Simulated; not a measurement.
# CoSi2: single-point calculation

- system: CoSi2 (Fm-3m, 3 atoms in the cell)
- method: DFT, PBE, plane waves, PAW, spin-polarised

The structure derives from an entry of the Crystallography Open Database. Figures and captions count atoms from 1; the log counts them from 0 in places.

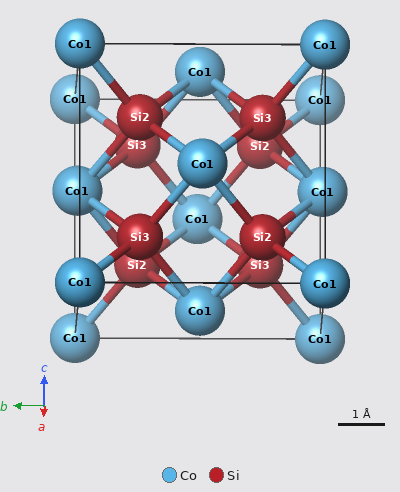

Fig. 1: The structure (ball-and-stick view of the cell 4 times as large as that of the calculation, set on its symmetry axes, seen at an oblique angle; atoms are numbered from 1 in the order of the input). An atom can appear more than once, as a periodic image.

Input:
```yaml
crystal:
  lattice:
    - [0.0, 2.6824999877, 2.6824999877]
    - [2.6824999877, 0.0, 2.6824999877]
    - [2.6824999877, 2.6824999877, 0.0]
  atoms:
    - { symbol: Co, position: [0.0, 0.0, 0.0], spin: 1.5 }
    - { symbol: Si, position: [0.25, 0.25, 0.25] }
    - { symbol: Si, position: [0.75, 0.75, 0.75] }
basis:
  ecutwfc: 420
  ecutrho_ratio: 6
kpoints:
  mp_grid: { grid: [8, 8, 8] }
hamiltonian:
  xc: pbe
scf:
  occupations: { method: methfessel_paxton, width: 0.1 }
output:
  forces: true
  stress: true
magnetization:
  spin_polarized: true
```

Launch command:
```bash
dft run input.yaml --threads 4 --pin off --max-ram 8192MiB --backend cpu --events-out ev --progress --plain --runs-dir out
```

What the program printed:
```
Engine: dft, aarch64-unknown-linux-gnu
Pseudopotentials: kind: paw
Pseudopotential: Co, paw, valence charge 17, recommended cutoff 420 eV (normal), Co.paw
Pseudopotential: Si, paw, valence charge 4, recommended cutoff 420 eV (normal), Si.paw
Functional definition: PBE
  parameter kappa = 0.804
  parameter beta = 0.06672455060314922
  exchange = pbe_x(kappa = kappa, mu = beta*pi^2/3)
  correlation = pbe_c(beta = beta)
Crystal: 3 atoms, lattice volume = 38.606 Å³
Basis set: ecut = 420 eV, 749 PW (Γ), exchange–correlation on 64×64×64 points (8 copies of the dense FFT grid, shifted against one another)
Bands: 18, of which v1, the nominal top of the filled ones, is band 13 counted from 1 (12 counted from 0)
Symmetry: 48 space group operations
Space group: Fm-3m (ITA 225), of the structure as read, at distance tolerance 3.4e-5 Å
Magnetic group: BNS 225.116 (UNI 1618), of the structure as read, at distance tolerance 3.4e-5 Å
k-points: 29 of 512
Non-local potential: Co, projectors of the file, l = 0: 3, l = 1: 2, l = 2: 3, l = 3: 1
Non-local potential: Si, projectors of the file, l = 0: 2, l = 1: 2, l = 2: 2
PAW form: soft (Blöchl's): semilocal exchange-correlation on the pseudo side does not see the compensation charge
PAW one-centre angular grid: Co, 590 points (default); XC on 64 Gauss nodes
PAW one-centre angular grid: Si, 110 points (default); XC on 64 Gauss nodes
Initial density: superposition of atomic densities (chi_scale 0.1, normalization cell)
Starting moments: Σ|m| = 1.5 μB on 1 of 3 sites
Initial wavefunctions: pseudopotential atomic-orbital guess
Functional: x = pbe(κ = 0.804, μ = 0.2195149727645171), c = pbe(β = 0.06672455060314922)
SCF iter   1: F=—  HF=-6398.036574 eV  |F-HF|=—  |Δ(HF+E_count)|=         —  Δρ=1.25e-1 (↑1.25e-1 ↓6.85e-2)  dr2=1.46e0  dr2_m=3.05e0  M=0.164 μB ∫|m|=0.277 μB  β_m=0.30  ethr=3.10e-3  ⟨swp⟩=5.3  Hψ=5144  notcnv=0
Mixer restart at iter 1: flushing history
preconditioner: auto → Kerker (q_TF=auto, 2.538 Å⁻¹)  [metal: Δε(μ)=0.048 eV  Ē_g=8.740 eV  σ=0.100 eV  W_gap=0.26  n_scr=14 (ndim 8)  ℏωp=24.6 eV  f_vac=0.000  D(μ)=1.43/eV (n_scr^D=14)]
spin=Collinear: Kerker preconditioning applied to the charge; magnetization (m = ρ↑ − ρ↓) channel mixes plain (no charge-response kernel on spin).
SCF iter   2: F=—  HF=-6397.528917 eV  |F-HF|=—  |Δ(HF+E_count)|=   5.08e-1  Δρ=8.23e-2 (↑6.05e-2 ↓8.23e-2)  dr2=1.02e0  dr2_m=1.67e0  M=0.148 μB ∫|m|=0.209 μB  β_m=0.55  ethr=3.10e-3  ⟨swp⟩=2.5  Hψ=2069  notcnv=0  defer=71
SCF iter   3: F=—  HF=-6398.863507 eV  |F-HF|=—  |Δ(HF+E_count)|=    1.33e0  Δρ=4.47e-2 (↑3.43e-2 ↓4.47e-2)  dr2=5.99e-1  dr2_m=4.85e-1  M=0.071 μB ∫|m|=0.105 μB  β_m=0.77  ethr=3.10e-3  ⟨swp⟩=2.2  Hψ=1629  notcnv=0  defer=74
SCF iter   4: F=—  HF=-6399.216456 eV  |F-HF|=—  |Δ(HF+E_count)|=   3.53e-1  Δρ=1.42e-2 (↑1.42e-2 ↓1.27e-2)  dr2=3.16e-1  dr2_m=2.75e-4  M=-0.002 μB ∫|m|=0.003 μB  β_m=0.76  ethr=2.39e-3  ⟨swp⟩=2.6  Hψ=2070  notcnv=0  defer=76
SCF iter   5: F=—  HF=-6399.156059 eV  |F-HF|=—  |Δ(HF+E_count)|=   6.04e-2  Δρ=1.25e-2 (↑1.09e-2 ↓1.25e-2)  dr2=1.18e-1  dr2_m=2.62e-4  M=-0.003 μB ∫|m|=0.003 μB  β_m=0.88  ethr=1.26e-3  ⟨swp⟩=2.2  Hψ=1716  notcnv=0  defer=76
SCF iter   6: F=—  HF=-6399.173922 eV  |F-HF|=—  |Δ(HF+E_count)|=   1.79e-2  Δρ=1.35e-3 (↑1.35e-3 ↓9.89e-4)  dr2=1.99e-3  dr2_m=7.61e-5  M=0.002 μB ∫|m|=0.004 μB  β_m=0.94  ethr=4.73e-4  ⟨swp⟩=2.3  Hψ=1780  notcnv=0  defer=76
SCF iter   7: F=—  HF=-6399.176110 eV  |F-HF|=—  |Δ(HF+E_count)|=   2.19e-3  Δρ=1.21e-3 (↑1.20e-3 ↓1.21e-3)  dr2=1.53e-3  dr2_m=6.80e-7  M=0.001 μB ∫|m|=0.001 μB  β_m=0.97  ethr=7.95e-6  ⟨swp⟩=2.0  Hψ=1871  notcnv=0  defer=76
SCF iter   8: F=—  HF=-6399.176452 eV  |F-HF|=—  |Δ(HF+E_count)|=   3.42e-4  Δρ=1.93e-4 (↑1.60e-4 ↓1.93e-4)  dr2=7.62e-5  dr2_m=1.43e-7  M=0.000 μB ∫|m|=0.000 μB  β_m=0.99  ethr=6.12e-6  ⟨swp⟩=2.2  Hψ=1461  notcnv=0  defer=76
SCF iter   9: F=—  HF=-6399.176462 eV  |F-HF|=—  |Δ(HF+E_count)|=   1.04e-5  Δρ=2.13e-4 (↑1.99e-4 ↓2.13e-4)  dr2=5.68e-5  dr2_m=1.82e-8  M=-0.000 μB ∫|m|=0.000 μB  β_m=0.99  ethr=3.05e-7  ⟨swp⟩=1.6  Hψ=1102  notcnv=0  defer=76
SCF iter  10: F=—  HF=-6399.173794 eV  |F-HF|=—  |Δ(HF+E_count)|=         —  Δρ=3.17e-4 (↑3.13e-4 ↓3.17e-4)  dr2=1.13e-4  dr2_m=1.93e-9  M=-0.000 μB ∫|m|=0.000 μB  β_m=0.99  ethr=2.27e-7  ⟨swp⟩=2.1  Hψ=1176  notcnv=0  defer=76
Mixer restart at iter 10: flushing history
iteration 10: the input's own smearing fills from here on; a Gaussian of 0.1 eV has filled iterations ahead of it
SCF iter  11: F=—  HF=-6399.173943 eV  |F-HF|=—  |Δ(HF+E_count)|=   1.48e-4  S|Δr|=    0.00e0  Δρ=1.25e-3 (↑1.25e-3 ↓1.24e-3)  dr2=1.56e-3  dr2_m=2.96e-10  M=0.000 μB ∫|m|=0.000 μB  β_m=0.50  ethr=2.27e-7  ⟨swp⟩=2.3  Hψ=1704  notcnv=0  defer=76  recentre
SCF iter  12: F=—  HF=-6399.173785 eV  |F-HF|=—  |Δ(HF+E_count)|=   1.58e-4  S|Δr|=    0.00e0  Δρ=1.36e-4 (↑1.34e-4 ↓1.36e-4)  dr2=2.10e-5  dr2_m=7.52e-10  M=0.000 μB ∫|m|=0.000 μB  β_m=0.59  ethr=2.27e-7  ⟨swp⟩=2.1  Hψ=1692  notcnv=0  defer=76
SCF iter  13: F=—  HF=-6399.173783 eV  |F-HF|=—  |Δ(HF+E_count)|=   2.14e-6  S|Δr|=    0.00e0  Δρ=2.44e-5 (↑2.44e-5 ↓2.32e-5)  dr2=4.39e-7  dr2_m=1.51e-10  M=0.000 μB ∫|m|=0.000 μB  β_m=0.79  ethr=8.40e-8  ⟨swp⟩=1.6  Hψ=1067  notcnv=0  defer=76
SCF iter  14: F=-6399.173783 eV  HF=-6399.173783 eV  |F-HF|=6.98e-9  |Δ(HF+E_count)|=   1.19e-8  S|Δr|=    0.00e0  Δρ=4.28e-6 (↑4.28e-6 ↓3.86e-6)  dr2=1.39e-8  dr2_m=1.79e-11  M=0.000 μB ∫|m|=0.000 μB  ethr=4.00e-10  ⟨swp⟩=2.8  Hψ=3341  notcnv=0
SCF 1 converged in 14 iterations: F = -6399.173783 eV  dr2 = 1.39e-8
  greatest PAW one-centre occupation: 1.000 electrons in one spin orbital (limit 2), on the Co atom at site 0 (counted from 0), in its partial waves of l = 0
```

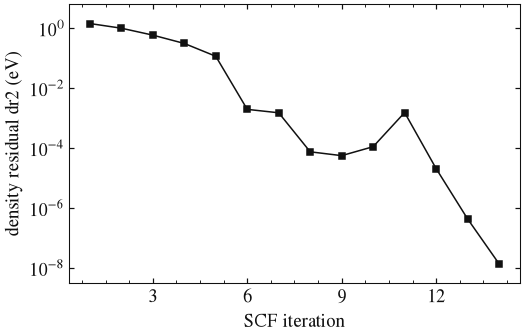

Fig. 2: Convergence of the self-consistent field: density residual dr2 against the SCF iteration. The residual comes down, with one marked jump up, by a factor of about 15, at step 11.

```
WARN: the starting moments were not kept: the SCF closed with an absolute magnetisation of 3.0e-6 μB, where they sum to 1.5 μB in size (1 site). That is at most 0.1 of that sum. Measured as dr2_m measures the in/out step, that magnetisation stands 8.2e-12 eV from none, at or under the dr2_threshold of 1.0e-7 eV: it is no larger than a step whose dr2_m would equal this threshold. The system may hold no moment; this SCF shows only that its start led to no more than that. To try another start: raise the starting moments (crystal.atoms[].spin, magnetization.per_species, magnetization.initial_magnetization, or on a non-collinear deck that types none of these the spinor_matrix: blocks that start its atoms; where the total moment is fixed, keep their sum and leave initial_magnetization as it is; typed ones take the place of any that the run laid by itself, positive ones on a crystal's lanthanoids without a Hubbard term where scf.initial_density.shell_occupations: [] is typed) or, if the notice of its spin-set hold's release reads "site moments contracting" or "site moments show no strong build", lengthen the hold (scf.mixing.spin_hold: { on: { confirm: 4 } }). Each may lead to a state that holds a moment. A second SCF, from the converged charge density, with the starting moments and any scf.initial_density.shell_occupations laid on it anew, would have followed, and was not run: the deck does not ask for one (magnetization.retry_lost_moments is false, the default). To let it run, set magnetization.retry_lost_moments: true and run the deck again, where that key's refused combinations let it; where memory then withholds it, that run's warning says so.
this state was not tested for a lower state beside it, because cold or Methfessel-Paxton smearing, or corrected tetrahedra, fill the levels in a way that the test cannot read (fill_not_monotonic; see scf.lower_state_search)
SCF converged after 14 iterations
Magnetization: 0.0000 μB (12.5000 up, 12.5000 down)
Absolute magnetization: 0.0000 μB (∫|ρ↑−ρ↓|, with the PAW one-centre terms)
Spin contamination: 0.0000 ħ² per cell (⟨S²⟩ above its minimum at these occupations)
Per-site moments (μB) at R_I (Å): [(1.6095535277823532e-6, 0.9582841681873532), (-3.0032549457573656e-7, 0.9582841681873532), (-3.003254943632462e-7, 0.9582841681873532)]
Free energy (F): -6399.173783 eV
Harris-Foulkes:  -6399.173783 eV  (|F-HF|=6.98e-9)
Internal energy: -6399.173634 eV  (E = F + TS)
E sigma→0 (E₀):  -6399.173746 eV
Entropy (-TS):   -0.000149 eV (-0.050 meV/atom)
Fermi energy:    12.768503 eV
--- Per-component energies (eV) ---
  E_band       = -285.582981
  E_kinetic    = 547.162894
  E_local      = -4102.219496  (includes V_loc(G=0)·N_el)
  E_nonlocal   = 501.230797
  E_hartree    = 1784.641038
  E_xc         = -273.945631
  E_vxc        = -305.050489  (∫ρ·V_xc dr)
  E_paw        = -2541.446171  (= ΣΔE_a)
  E_vpaw       = -495.997848  (= ΣTr[D̂ρ^β])
  E_aug_tail   = 0.000031  (compensation charges beyond the density's cutoff)
  E_ewald      = -2314.597095
  E_smearing   = -0.000149  (= −TS)
  E_closure    = 0.000000  (closes the sum)
  Σ components = -6399.173783   (vs F -6399.173783, Δ=0.00e0)
--- Forces (eV/Å), atoms counted from 1 ---
  atom   1  Co    -0.00000000     0.00000000    -0.00000000
  atom   2  Si     0.00000000     0.00000000    -0.00000000
  atom   3  Si     0.00000000     0.00000000    -0.00000000
  max |Σ_I F_I| component: 2.78e-17 eV/Å
--- Stress (GPa, compression-positive) ---
       -0.545557      -0.000000       0.000000
       -0.000000      -0.545557      -0.000000
       -0.000000      -0.000000      -0.545557
  P = ⅓ Tr σ = -0.5456 GPa (-5.456 kbar)
```

Results in brief:

```json
{"quantity": "outcome", "value": "converged"}
{"quantity": "space group (tolerance 0.01 Å)", "value": "Fm-3m (225)"}
{"quantity": "electrons treated", "value": "25"}
{"quantity": "free energy", "value": "−6399.1738 eV"}
{"quantity": "Fermi energy", "value": "12.769 eV"}
{"quantity": "net moment of the cell", "value": "0.00 μB"}
{"quantity": "integrated absolute moment", "value": "0.00 μB"}
{"quantity": "pressure", "value": "−0.55 GPa"}
{"quantity": "largest force (length of the vector)", "value": "under 0.001 eV/Å"}
{"quantity": "hardware", "value": "4 threads of Arm Neoverse V1, 24 GiB of memory available, shared host"}
{"quantity": "wall time", "value": "1.5 s (CPU time 5.1 s)"}
{"quantity": "peak memory", "value": "0.34 GiB"}
```

Remarks:

Settings chosen away from the usual ones: scf.occupations.method = "methfessel_paxton", scf.occupations.width = 0.1, basis.ecutrho_ratio = 6. Warnings of the run: some starting moments were not kept; the state was not tested for a lower one.
